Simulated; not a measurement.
**BH3OSeSi: single points with varied inputs**

Aim: run BH3OSeSi under a spread of inputs, and see what each costs and gives.

The runs use an electronic-structure code, Gaussian basis; the settings change from run to run.

**1. The molecule**

An earlier PBE0-D4 in a triple-zeta def2 set relaxation fixed the geometry.

SMILES `[SeH][SiH]1BO1`, 7 atoms, charge 0, spin multiplicity 1.

Atoms are counted from 1 here; the program's logs count them from 0.

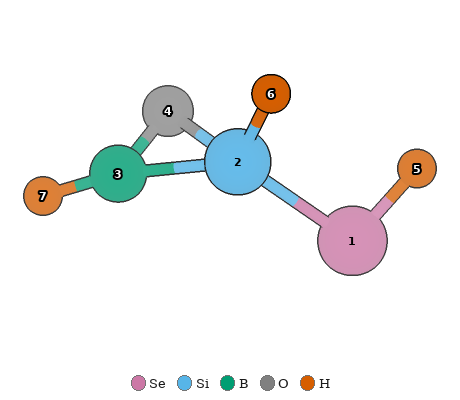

The geometry (selenium pink, silicon blue, boron teal, oxygen grey, hydrogen orange); atoms are numbered from 1 in the order of the file.

As a file:

```xyz
7
charge 0, multiplicity 1
Se   -1.35126    0.70757   -1.60317
Si    0.12923    0.41788    0.07292
B     1.32021   -1.05213    0.19718
O     0.13758   -1.16710    0.81876
H    -2.33667    1.37737   -0.74263
H    -0.07791    1.44785    1.11354
H     2.24003   -1.79944    0.09780
```

**2. BHLYP/def2-SVPD**

Set apart from the defaults: charge -1, multiplicity 2, restricted open-shell orbitals, a grid of angular degree 11.

File in.yaml:

```yaml
crystal:
  periodic: [false, false, false]
  atoms:
    - {symbol: Se, position_ang: [-1.351258, 0.707568, -1.603173]}
    - {symbol: Si, position_ang: [0.129227, 0.417880, 0.072921]}
    - {symbol: B, position_ang: [1.320209, -1.052129, 0.197178]}
    - {symbol: O, position_ang: [0.137575, -1.167097, 0.818765]}
    - {symbol: H, position_ang: [-2.336666, 1.377367, -0.742631]}
    - {symbol: H, position_ang: [-0.077914, 1.447855, 1.113540]}
    - {symbol: H, position_ang: [2.240027, -1.799445, 0.097801]}
basis:
  gaussian: {orbitals: def2-SVPD, final_grid: {core_spheres: 5, valence_spheres: 4, degree: 11}}
total_charge: -1
magnetization: {spin_polarized: false, initial_magnetization: 1}
hamiltonian: {xc: {name: BHLYP}}
```

On the command line:

```bash
$ dft run in.yaml --threads 2 --pin off --events-out ev --progress --plain --max-ram 4352MiB
```

Log:

```text
Functional definition: BHLYP
  name "BHLYP"
  cite "Becke, J. Chem. Phys. 98, 1372 (1993) doi:10.1063/1.464304"
  cite "Becke, Phys. Rev. A 38, 3098 (1988) doi:10.1103/PhysRevA.38.3098"
  cite "Lee, Yang & Parr, Phys. Rev. B 37, 785 (1988) doi:10.1103/PhysRevB.37.785"
  parameter a = 0.5
  exchange = (1 - a)*b88_x + a*exact_x
  correlation = lyp_c
1278 factors; integrals over basis functions are off by at most 1.0e-3 eV
mean field evaluation 1: about -75983.6025 eV, gradient 2.7e1 eV
mean field evaluation 2: about -75983.6715 eV, gradient 2.7e1 eV
mean field evaluation 4: about -75985.3669 eV, gradient 9.2e0 eV
mean field evaluation 8: about -75985.6838 eV, gradient 2.2e0 eV
mean field evaluation 16: about -75985.7076 eV, gradient 5.9e-3 eV
mean field evaluation 32: about -75985.2160 eV, gradient 5.1e0 eV
mean field evaluation 64: about -75985.4767 eV, gradient 1.2e0 eV
mean field -75985.70755327 eV, -2792.4232476201 hartree, gradient 2.6e-5 eV, S^2 0.750000; 8 other end points of the search recorded, 0 dependent functions left out
reference -75985.70779231 eV, -2792.4232564047 hartree; 33, 32 occupied and 99, 100 virtual orbitals, 1278 factors
Total energy: -75985.70779231 eV, -2792.4232564047 hartree
```

Wall time 10 s (2 threads of Arm Neoverse V2, shared host); peak memory 0.43 GiB.

**3. BLYP/STO-3G**

Options: atoms shaken by 0.08 Å, D3(BJ) dispersion, high accuracy.

File in.yaml:

```yaml
crystal:
  periodic: [false, false, false]
  atoms:
    - {symbol: Se, position_ang: [-1.439465, 0.723409, -1.843431]}
    - {symbol: Si, position_ang: [0.049111, 0.355438, 0.158948]}
    - {symbol: B, position_ang: [1.372066, -1.128707, 0.185394]}
    - {symbol: O, position_ang: [0.207284, -1.134715, 0.733148]}
    - {symbol: H, position_ang: [-2.350341, 1.285657, -0.772526]}
    - {symbol: H, position_ang: [-0.223871, 1.398076, 1.271767]}
    - {symbol: H, position_ang: [2.044545, -1.800902, 0.072715]}
basis:
  gaussian: {orbitals: STO-3G}
hamiltonian: {xc: {name: BLYP}, dispersion: d3bj}
accuracy: high
```

Same command.

Log:

```text
Functional definition: BLYP
  name "BLYP"
  cite "Becke, Phys. Rev. A 38, 3098 (1988) doi:10.1103/PhysRevA.38.3098"
  cite "Lee, Yang & Parr, Phys. Rev. B 37, 785 (1988) doi:10.1103/PhysRevB.37.785"
  parameter beta = 0.0042
  parameter a = 0.04918
  parameter b = 0.132
  parameter c = 0.2533
  parameter d = 0.349
  exchange = b88_x(beta = beta)
  correlation = lyp_c(a = a, b = b, c = c, d = d)
682 factors; integrals over basis functions are off by at most 2.5e-8 eV
mean field evaluation 1: about -75135.6783 eV, gradient 2.5e1 eV
mean field evaluation 2: about -75130.0370 eV, gradient 4.4e1 eV
mean field evaluation 4: about -75138.0999 eV, gradient 3.5e0 eV
mean field evaluation 8: about -75138.0659 eV, gradient 7.1e-2 eV
mean field evaluation 16: about -75138.0659 eV, gradient 8.8e-7 eV
mean field -75138.06588413 eV, -2761.2729908315 hartree, gradient 4.2e-8 eV, S^2 0.000000; 0 other end points of the search recorded, 0 dependent functions left out
reference -75138.06592840 eV, -2761.2729924584 hartree; 32, 32 occupied and 8, 8 virtual orbitals, 682 factors
Total energy: -75138.41103503 eV, -2761.2856748931 hartree
```

Wall time 1.2 s (2 threads of Arm Neoverse V2, shared host).

**4. B2PLYP/cc-pVDZ**

This run has multiplicity 3, atoms shaken by 0.03 Å, a point charge of 0.50 e beside it, high accuracy.

File in.yaml:

```yaml
crystal:
  periodic: [false, false, false]
  atoms:
    - {symbol: Se, position_ang: [-1.304436, 0.697309, -1.576478]}
    - {symbol: Si, position_ang: [0.142247, 0.393425, 0.074455]}
    - {symbol: B, position_ang: [1.332796, -1.051963, 0.253050]}
    - {symbol: O, position_ang: [0.138809, -1.159896, 0.830842]}
    - {symbol: H, position_ang: [-2.297595, 1.349107, -0.738954]}
    - {symbol: H, position_ang: [-0.070612, 1.446478, 1.115767]}
    - {symbol: H, position_ang: [2.258640, -1.764242, 0.102433]}
basis:
  gaussian: {orbitals: cc-pVDZ, point_charges: [{charge: 0.50, position_ang: [7.150, 0.072, -0.179]}]}
magnetization: {spin_polarized: true, initial_magnetization: 2}
hamiltonian: {xc: {name: B2PLYP}}
accuracy: high
```

Same command.

Log:

```text
Functional definition: B2PLYP
  name "B2PLYP"
  cite "Grimme, J. Chem. Phys. 124, 034108 (2006) doi:10.1063/1.2148954"
  cite "Becke, Phys. Rev. A 38, 3098 (1988) doi:10.1103/PhysRevA.38.3098"
  cite "Lee, Yang & Parr, Phys. Rev. B 37, 785 (1988) doi:10.1103/PhysRevB.37.785"
  parameter a = 0.53
  parameter c = 0.27
  exchange = (1 - a)*b88_x + a*exact_x
  correlation = (1 - c)*lyp_c + c*(mp2_os + mp2_ss)
1939 factors; integrals over basis functions are off by at most 4.6e-9 eV
mean field evaluation 1: about -75965.1104 eV, gradient 3.6e1 eV
mean field evaluation 2: about -75965.1841 eV, gradient 3.6e1 eV
mean field evaluation 4: about -75972.8978 eV, gradient 6.0e0 eV
mean field evaluation 8: about -75973.7793 eV, gradient 6.0e-1 eV
mean field evaluation 16: about -75973.8021 eV, gradient 1.3e-2 eV
mean field evaluation 32: about -75973.8021 eV, gradient 1.1e-5 eV
mean field evaluation 64: about -75966.3189 eV, gradient 2.1e1 eV
mean field evaluation 96: about -75971.4220 eV, gradient 7.2e0 eV
mean field -75973.80210380 eV, -2791.9857304221 hartree, gradient 5.1e-8 eV, S^2 2.009200; 4 other end points of the search recorded, 0 dependent functions left out
16 core orbitals not correlated: weight in the atoms' cores, before any rotation towards them, 1.000 or more for the frozen orbitals, at most 0.000 for the correlated occupied ones
reference -75973.80212883 eV, -2791.9857313417 hartree; 17, 15 occupied and 55, 57 virtual orbitals, 1939 factors
second order -16.20007581 eV of doubles, -0.00000000 eV of singles
Total energy: -75978.17614930 eV, -2792.1464736291 hartree
```

Wall time 18 s (2 threads of Arm Neoverse V2, shared host); peak memory 0.71 GiB.

⟨S²⟩ 2.009.

**5. wB97/def2-mTZVP**

Options: high accuracy.

File in.yaml:

```yaml
crystal:
  periodic: [false, false, false]
  atoms:
    - {symbol: Se, position_ang: [-1.351258, 0.707568, -1.603173]}
    - {symbol: Si, position_ang: [0.129227, 0.417880, 0.072921]}
    - {symbol: B, position_ang: [1.320209, -1.052129, 0.197178]}
    - {symbol: O, position_ang: [0.137575, -1.167097, 0.818765]}
    - {symbol: H, position_ang: [-2.336666, 1.377367, -0.742631]}
    - {symbol: H, position_ang: [-0.077914, 1.447855, 1.113540]}
    - {symbol: H, position_ang: [2.240027, -1.799445, 0.097801]}
basis:
  gaussian: {orbitals: def2-mTZVP}
hamiltonian: {xc: {name: wB97}}
accuracy: high
output: {forces: true}
```

Launched as before.

Log:

```text
Functional definition: wB97
  name "wB97"
  cite "Chai & Head-Gordon, J. Chem. Phys. 128, 084106 (2008) doi:10.1063/1.2834918"
  cite "Becke, J. Chem. Phys. 107, 8554 (1997) doi:10.1063/1.475007"
  parameter omega = 0.4/bohr
  parameter cx1 = 1.13116
  parameter cx2 = -2.74915
  parameter cx3 = 12.0900
  parameter cx4 = -5.71642
  parameter css1 = -2.55352
  parameter css2 = 11.8926
  parameter css3 = -26.9452
  parameter css4 = 17.0927
  parameter cos1 = 3.99051
  parameter cos2 = -17.0066
  parameter cos3 = 1.07292
  parameter cos4 = 8.88211
  # The coefficients of nought are those of the uniform gas.
  exchange = spin_sum(e_x_unif_sr(omega)*poly(b97_u_x, 1, cx1, cx2, cx3, cx4)) + exact_x_lr(omega)
  correlation = spin_sum(e_c_pw_same_spin*poly(b97_u_same, 1, css1, css2, css3, css4))
      + integral(e_c_pw_opposite_spin*poly(b97_u_opposite, 1, cos1, cos2, cos3, cos4))
2100 factors; integrals over basis functions are off by at most 6.6e-9 eV
593 factors; integrals over basis functions are off by at most 3.7e-9 eV
mean field evaluation 1: about -75999.5919 eV, gradient 5.2e1 eV
mean field evaluation 2: about -75996.0484 eV, gradient 7.1e1 eV
mean field evaluation 4: about -76004.5020 eV, gradient 1.2e0 eV
mean field evaluation 8: about -76004.5190 eV, gradient 3.6e-2 eV
mean field evaluation 16: about -76004.5190 eV, gradient 2.7e-5 eV
mean field -76004.51900447 eV, -2793.1145557011 hartree, gradient 4.2e-8 eV, S^2 0.000000; 0 other end points of the search recorded, 0 dependent functions left out
the calculation of the forces begins
reference -76004.51900340 eV, -2793.1145556615 hartree; 32, 32 occupied and 78, 78 virtual orbitals, 2100 factors
Total energy: -76004.51900340 eV, -2793.1145556615 hartree
Atom 0 at    -1.351258     0.707568    -1.603173 Å, force     0.024092     0.027292     0.086819 eV/Å
Atom 1 at     0.129227     0.417880     0.072921 Å, force     0.011458     0.092645    -0.019793 eV/Å
Atom 2 at     1.320209    -1.052129     0.197178 Å, force     0.252924     0.122645    -0.175353 eV/Å
Atom 3 at     0.137575    -1.167097     0.818765 Å, force    -0.330923    -0.205074     0.233376 eV/Å
Atom 4 at    -2.336666     1.377367    -0.742631 Å, force     0.020792    -0.022088    -0.030831 eV/Å
Atom 5 at    -0.077914     1.447855     1.113540 Å, force     0.023268    -0.035076    -0.090478 eV/Å
Atom 6 at     2.240027    -1.799445     0.097801 Å, force    -0.001612     0.019656    -0.003739 eV/Å
Dipole moment:     0.033286     0.257197     0.040192 e Å
```

Wall time 19 s (2 threads of Arm Neoverse V2, shared host); peak memory 0.56 GiB.

Largest force 0.454 eV/Å, dipole 1.26 D.

**6. CCSD(T)/aug-cc-pVDZ**

Options: multiplicity 3, density fitting with def2-universal-jkfit.

in.yaml, as its differences from that of step 5:

```diff
@@ -11,5 +11,5 @@
 basis:
-  gaussian: {orbitals: def2-mTZVP}
-hamiltonian: {xc: {name: wB97}}
-accuracy: high
-output: {forces: true}
+  gaussian: {orbitals: aug-cc-pVDZ, fitting: {mean_field: def2-universal-jkfit}}
+magnetization: {spin_polarized: true, initial_magnetization: 2}
+hamiltonian: {xc: {name: HF}}
+correlation: {method: ccsd_t}
```

The command is unchanged.

Log:

```text
Functional definition: HF
  name "HF"
  cite "Fock, Z. Phys. 61, 126 (1930) doi:10.1007/BF01340294"
  parent pbe
  exchange = exact_x
  correlation = 0
600 factors; integrals over basis functions are off by at most 3.3e-1 eV
mean field evaluation 1: about -75913.9292 eV, gradient 2.8e1 eV
mean field evaluation 2: about -75916.3738 eV, gradient 2.3e1 eV
mean field evaluation 4: about -75918.7054 eV, gradient 1.3e0 eV
mean field evaluation 8: about -75918.7728 eV, gradient 1.5e-2 eV
mean field evaluation 16: about -75918.7641 eV, gradient 3.8e-1 eV
mean field evaluation 32: about -75916.6176 eV, gradient 1.3e1 eV
mean field evaluation 64: about -75916.7900 eV, gradient 2.8e0 eV
mean field evaluation 96: about -75916.9473 eV, gradient 1.8e-1 eV
mean field -75918.77279465 eV, -2789.9634406108 hartree, gradient 1.6e-6 eV, S^2 2.018548; 8 other end points of the search recorded, 0 dependent functions left out
determinant -75918.77279465 eV, -2789.9634406108 hartree, with singles and doubles -75933.52547579 eV, -2790.5055916431 hartree
determinant -75918.10461708 eV, -2789.9388855380 hartree, with singles and doubles -75932.80484203 eV, -2790.4791088407 hartree
determinant -75917.36968173 eV, -2789.9118771622 hartree, with singles and doubles -75932.17865323 eV, -2790.4560968268 hartree
determinant -75917.10873679 eV, -2789.9022876126 hartree, with singles and doubles -75932.48554945 eV, -2790.4673750549 hartree
determinant -75916.88321522 eV, -2789.8939998476 hartree, with singles and doubles -75932.32413551 eV, -2790.4614432020 hartree
16 core orbitals not correlated: weight in the atoms' cores, before any rotation towards them, 1.000 or more for the frozen orbitals, at most 0.000 for the correlated occupied ones
reference -75918.77279465 eV, -2789.9634406108 hartree; 17, 15 occupied and 103, 105 virtual orbitals, 600 factors
second order -13.70187073 eV of doubles, -0.00000000 eV of singles
cycle   1  -14.72367768 eV  change   -4.1e-1 eV  update   2.5e-2
cycle   2  -14.74539411 eV  change   -2.2e-2 eV  update   7.3e-3
cycle   3  -14.74680500 eV  change   -1.4e-3 eV  update   4.3e-3
cycle   4  -14.74889171 eV  change   -2.1e-3 eV  update   2.5e-3
cycle   5  -14.74965787 eV  change   -7.7e-4 eV  update   1.7e-3
cycle   6  -14.75025924 eV  change   -6.0e-4 eV  update   1.1e-3
cycle   7  -14.75048222 eV  change   -2.2e-4 eV  update   6.4e-4
cycle   8  -14.75048243 eV  change   -2.1e-7 eV  update   4.5e-4
cycle   9  -14.75041855 eV  change    6.4e-5 eV  update   3.5e-4
cycle  10  -14.75033778 eV  change    8.1e-5 eV  update   2.6e-4
cycle  11  -14.75037086 eV  change   -3.3e-5 eV  update   1.8e-4
cycle  12  -14.75037507 eV  change   -4.2e-6 eV  update   1.0e-4
cycle  13  -14.75038496 eV  change   -9.9e-6 eV  update   5.5e-5
cycle  14  -14.75037806 eV  change    6.9e-6 eV  update   2.9e-5
perturbative correction -0.57155849 eV, -0.0210043870 hartree
Total energy: -75934.09473120 eV, -2790.5265113935 hartree
```

Wall time 1.9 min (2 threads of Arm Neoverse V2, shared host); peak memory 1.8 GiB.

⟨S²⟩ 2.019, T1 0.019.

(Part 1 of 2 ends here.)
